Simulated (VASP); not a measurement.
**Single-point calculation, with input and output: Sc2Si2O7 (part 1 of 2)**

System: Sc2Si2O7 (C2/m, 11 atoms in the cell).
Method: Kohn-Sham DFT of a periodic cell, LDA, VASP PAW LDA potentials, recommended, no spin polarisation (VASP 6.6.1).

The structure derives from an entry of the Crystallography Open Database. It belongs to a series of runs on one base structure; here: grid = ENCUT=400 k=7x7x7 ISMEAR=0 SIGMA=0.05 PREC=Accurate EDIFF=1e-07 LREAL=False ADDGRID=False LASPH=True.

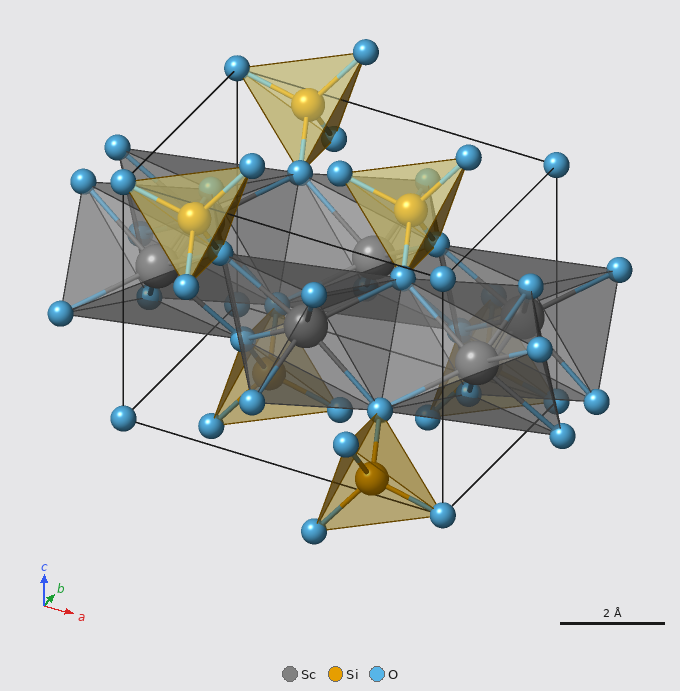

The structure as given in the input (polyhedral view of the cell 2 times as large as that of the calculation, set on its symmetry axes, seen slightly off an axis; polyhedra are completed across the faces of the cell).

**Key numbers**

- outcome: converged
- space group (tolerance 0.01 Å): C2/m (12)
- electrons treated: 72
- free energy: −100.4663 eV
- Fermi energy: 2.734 eV
- gap on the k-point mesh: 4.03 eV
- pressure: −11.74 GPa
- largest force (length of the vector): 4.163 eV/Å
- hardware: 1 thread of Intel Xeon @ 2.50GHz (Skylake/Cascade Lake), 128 GiB of memory available, shared host
- wall time: 10 min
- peak memory: 0.39 GiB

Settings chosen away from the usual ones: grid = ENCUT=400 k=7x7x7 ISMEAR=0 SIGMA=0.05 PREC=Accurate EDIFF=1e-07 LREAL=False ADDGRID=False LASPH=True. The settings depart from the standard set-up of this series, which can bear on the numbers.

**INCAR**
```
  PREC = Accurate
  ENCUT = 400
  EDIFF = 1E-7
  ISMEAR = 0
  SIGMA = 0.05
  LREAL = F
  LASPH = T
  NELM = 100
  ALGO = Normal
  ISIF = 2
  LWAVE = F
  LCHARG = F
  GGA = CA
  NBANDS = 47
  ADDGRID = F
```

**KPOINTS**
```
regular mesh
0
Gamma
  7 7 7
```

**POSCAR**
```
Sc2Si2O7
1.0
    3.2800000000     -4.2900000000      0.0000000000
    3.2800000000      4.2900000000      0.0000000000
   -1.0767443201      0.0000000000      4.6160829357
Sc Si O
2 2 7
Direct
    0.3000000000      0.7000000000      0.5000000000
    0.7000000000      0.3000000000      0.5000000000
    0.7780000000      0.7780000000      0.0640000000
    0.2220000000      0.2220000000      0.9360000000
    0.4000000000      0.1000000000      0.7310000000
    0.9000000000      0.6000000000      0.2690000000
    0.6000000000      0.9000000000      0.2690000000
    0.1000000000      0.4000000000      0.7310000000
    0.5970000000      0.5970000000      0.7670000000
    0.4030000000      0.4030000000      0.2330000000
    0.0000000000      0.0000000000      0.0000000000
```

Command:
```bash
cat potpaw_LDA.64/Sc_sv/POTCAR potpaw_LDA.64/Si/POTCAR potpaw_LDA.64/O/POTCAR > POTCAR
mpirun -np 1 vasp_std > vasp.out
```

**OSZICAR**
```
N       E                     dE             d eps       ncg     rms          rms(c)
DAV:   1     0.101602873112E+04    0.10160E+04   -0.28591E+04  9456   0.130E+03
DAV:   2     0.658982930419E+02   -0.95013E+03   -0.92351E+03 10568   0.492E+02
DAV:   3    -0.109315916967E+03   -0.17521E+03   -0.16653E+03 15119   0.197E+02
DAV:   4    -0.118604128777E+03   -0.92882E+01   -0.92592E+01 15112   0.569E+01
DAV:   5    -0.118734350434E+03   -0.13022E+00   -0.13006E+00 15483   0.872E+00    0.290E+01
DAV:   6    -0.100571809504E+03    0.18163E+02   -0.74243E+01 14104   0.597E+01    0.124E+01
DAV:   7    -0.100741353060E+03   -0.16954E+00   -0.72568E+00 15592   0.160E+01    0.654E+00
DAV:   8    -0.100514924295E+03    0.22643E+00   -0.12870E+00 13242   0.555E+00    0.162E+00
DAV:   9    -0.100469129608E+03    0.45795E-01   -0.18600E-01 15656   0.271E+00    0.488E-01
DAV:  10    -0.100468600292E+03    0.52932E-03   -0.36013E-02 15644   0.205E+00    0.362E-01
DAV:  11    -0.100466402408E+03    0.21979E-02   -0.14882E-02 14994   0.873E-01    0.154E-01
DAV:  12    -0.100466334772E+03    0.67636E-04   -0.97649E-04 15189   0.281E-01    0.804E-02
DAV:  13    -0.100466400341E+03   -0.65569E-04   -0.33707E-04 14754   0.103E-01    0.541E-02
DAV:  14    -0.100466341492E+03    0.58849E-04   -0.17649E-04 15763   0.105E-01    0.130E-02
DAV:  15    -0.100466338404E+03    0.30889E-05   -0.19030E-05 15368   0.428E-02    0.551E-03
DAV:  16    -0.100466338159E+03    0.24420E-06   -0.12207E-06 15372   0.752E-03    0.413E-03
DAV:  17    -0.100466338102E+03    0.57653E-07   -0.24885E-06 12351   0.863E-03    0.219E-03
DAV:  18    -0.100466338006E+03    0.95949E-07   -0.59487E-07 10812   0.523E-03
   1 F= -.10046634E+03 E0= -.10046634E+03  d E =-.235828E-27
```

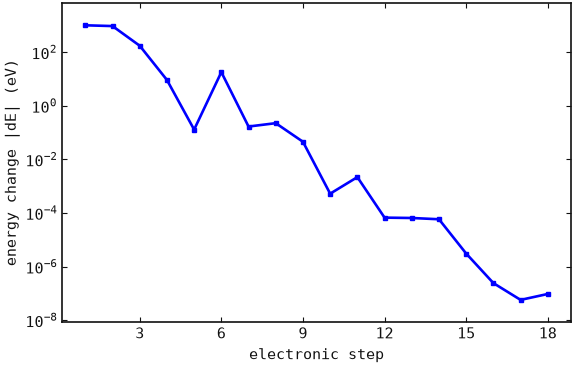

Convergence of the self-consistent field: energy change |dE| against the electronic step. It takes 18 electronic steps. The density is held fixed in the first few steps, and dE rises again when its update begins.

**Parts of OUTCAR**
```
PREC = Accurate
   ENCUT = 400
   EDIFF = 1E-7
   ISMEAR = 0
   LREAL = F
   LASPH = T
   NELM = 100
   ISIF = 2
   GGA = CA

 Found    100 irreducible k-points:

 Following reciprocal coordinates:
            Coordinates               Weight
  0.000000  0.000000  0.000000      1.000000
  0.142857  0.000000 -0.000000      4.000000
  0.285714 -0.000000 -0.000000      4.000000
  0.428571 -0.000000 -0.000000      4.000000
  0.142857  0.142857 -0.000000      2.000000
  0.285714  0.142857 -0.000000      4.000000
   k-points           NKPTS =    100   k-points in BZ     NKDIM =    100   number of bands    NBANDS=     47
   number of dos      NEDOS =    301   number of ions     NIONS =     11
   total plane-waves  NPLWV =  41472
   dimension x,y,z NGX =    36 NGY =   36 NGZ =   32
   dimension x,y,z NGXF=    72 NGYF=   72 NGZF=   64
   ions per type =               2   2   7
   NGX,Y,Z   is equivalent  to a cutoff of  11.08, 11.08, 11.22 a.u.
   NGXF,Y,Z  is equivalent  to a cutoff of  22.17, 22.17, 22.45 a.u.
 SYSTEM =  unknown system
   PREC   = accura    normal or accurate (medium, high low for compatibility)
   ISTART =      0    job   : 0-new  1-cont  2-samecut
   ICHARG =      2    charge: 1-file 2-atom 10-const
   ISPIN  =      1    spin polarized calculation?
   LNONCOLLINEAR =      F non collinear calculations
   LSORBIT =      F    spin-orbit coupling
   LASPH  =      T    aspherical Exc in radial PAW
   ENCUT  =  400.0 eV  29.40 Ry    5.42 a.u.   8.81  8.81  7.73*2*pi/ulx,y,z
   NELM   =    100;   NELMIN=  2; NELMDL= -5     # of ELM steps
   EDIFF  = 0.1E-06   stopping-criterion for ELM
   LREAL  =      F    real-space projection
   EDIFFG = 0.1E-05   stopping-criterion for IOM
   NSW    =      0    number of steps for IOM
   IBRION =     -1    ionic relax: 0-MD 1-quasi-New 2-CG
   NFREE  =      0    steps in history (QN), initial steepest desc. (CG)
   ISIF   =      2    stress and relaxation
   ISYM   =      2    0-nonsym 1-usesym 2-fastsym
   POTIM  = 0.5000    time-step for ionic-motion
   TEBEG  =    0.0;   TEEND  =   0.0 temperature during run
   PSTRESS=    0.0 pullay stress
   NELECT =      72.0000    total number of electrons
   NUPDOWN=      -1.0000    fix difference up-down
   EMIN   =  10.00;   EMAX   =-10.00  energy-range for DOS
   EFERMI =   0.00;   METHOD = LEGACY
   ISMEAR =     0;   SIGMA  =   0.05  broadening in eV -4-tet -1-fermi 0-gaus
   EFERMI_NEDOS =   21; number of points for ismear=-14 and -15
   IALGO  =     38    algorithm
   IMIX   =      4    mixing-type and parameters
     AMIX     =   0.40;   BMIX     =  1.00
     AMIX_MAG =   1.60;   BMIX_MAG =  1.00
  volume/ion in A,a.u.               =      11.81        79.70
  Fermi-wavevector in a.u.,A,eV,Ry     =   1.344748  2.541204 24.604040  1.808346
  Thomas-Fermi vector in A             =   2.472716
   LORBIT       =      0    0 simple, 1 ext, 2 COOP (PROOUT), +10 PAW based schemes
   GGA     = CA    functional components
   LHFCALC =     F    Hartree Fock is set to
   AEXX    =    0.0000 exact exchange contribution
   IVDW    =     0    specifies the selected vdW correction
   LEPSILON=     F    determine dielectric tensor
   LRPA    =     F    only Hartree local field effects (RPA)
 non-spin polarized calculation
 Gauss-broadening in eV      SIGMA  =   0.05
  energy-cutoff  :      400.00
  volume of cell :      129.91
 maximum number of plane-waves:      2385
   NGX = 17   NGY = 17   NGZ = 15

 number of electron      72.0000022 magnetization

 Free energy of the ion-electron system (eV)
  ---------------------------------------------------
  ext. energy  EPLUGINS =         0.00000000
  ---------------------------------------------------
  free energy    TOTEN  =      -100.46633801 eV

  energy without entropy =     -100.46633801  energy(sigma->0) =     -100.46633801

 E-fermi :   2.7344     XC(G=0): -10.8438     alpha+bet :-11.6878

 val. band max:        2.3632288831   @ k =   0.0000   0.0000   0.4286
 cond. band min:       6.3976823992   @ k =  -0.4286   0.4286   0.0000
 fundamental gap:      4.0344535160
 Fermi energy:         2.7344272148

 k-point     1 :       0.0000    0.0000    0.0000
  band No.  band energies     occupation
      1     -44.9038      2.00000
      2     -44.8793      2.00000
      3     -23.9810      2.00000
      4     -23.9552      2.00000
      5     -23.9424      2.00000
      6     -23.8603      2.00000
      7     -23.8324      2.00000
      8     -23.7528      2.00000
      9     -17.1230      2.00000
     10     -15.1655      2.00000
     11     -14.7851      2.00000
     12     -13.9163      2.00000
     13     -13.8185      2.00000
     14     -13.7700      2.00000
     15     -13.7156      2.00000
     16      -6.0592      2.00000
     17      -3.5893      2.00000
     18      -2.4175      2.00000
     19      -2.2265      2.00000
     20      -2.2220      2.00000
     21      -1.7466      2.00000
     22      -1.4180      2.00000
     23      -1.3140      2.00000
     24      -1.1079      2.00000
     25      -0.0649      2.00000
     26      -0.0492      2.00000
     27       0.0200      2.00000
     28       0.3714      2.00000
     29       0.4195      2.00000
     30       0.7077      2.00000
     31       1.3868      2.00000
     32       1.5123      2.00000
     33       1.6231      2.00000
     34       1.8283      2.00000
     35       2.0242      2.00000
     36       2.2940      2.00000
     37       6.5639      0.00000
     38       6.7083      0.00000
     39       7.1058      0.00000
     40       7.1915      0.00000
     41       7.2088      0.00000
     42       7.4668      0.00000
     43       7.7843      0.00000
     44       8.5006      0.00000
     45       8.5521      0.00000
     46       8.5669      0.00000
     47       9.0164      0.00000

 k-point     2 :       0.1429    0.0000   -0.0000
  band No.  band energies     occupation
      1     -44.9027      2.00000
      2     -44.8804      2.00000
      3     -23.9729      2.00000
      4     -23.9594      2.00000
      5     -23.9375      2.00000
      6     -23.8640      2.00000
      7     -23.8287      2.00000
      8     -23.7631      2.00000
      9     -17.1046      2.00000
     10     -15.2397      2.00000
     11     -14.6951      2.00000
     12     -13.9362      2.00000
     13     -13.8286      2.00000
     14     -13.7762      2.00000
     15     -13.7192      2.00000
     16      -6.0858      2.00000
     17      -3.5153      2.00000
     18      -2.4480      2.00000
     19      -2.2148      2.00000
     20      -2.1943      2.00000
     21      -1.7548      2.00000
     22      -1.4499      2.00000
     23      -1.2367      2.00000
     24      -0.9829      2.00000
     25      -0.1826      2.00000
     26      -0.0254      2.00000
     27       0.0597      2.00000
     28       0.3137      2.00000
     29       0.3599      2.00000
     30       0.7747      2.00000
     31       1.2712      2.00000
     32       1.5100      2.00000
     33       1.5797      2.00000
     34       1.8282      2.00000
     35       1.9846      2.00000
     36       2.2814      2.00000
     37       6.5948      0.00000
     38       6.7828      0.00000
     39       7.0469      0.00000
     40       7.1553      0.00000
     41       7.2676      0.00000
     42       7.4242      0.00000
     43       7.9455      0.00000
     44       8.5146      0.00000
     45       8.5409      0.00000
     46       8.6112      0.00000
     47       9.0234      0.00000
```
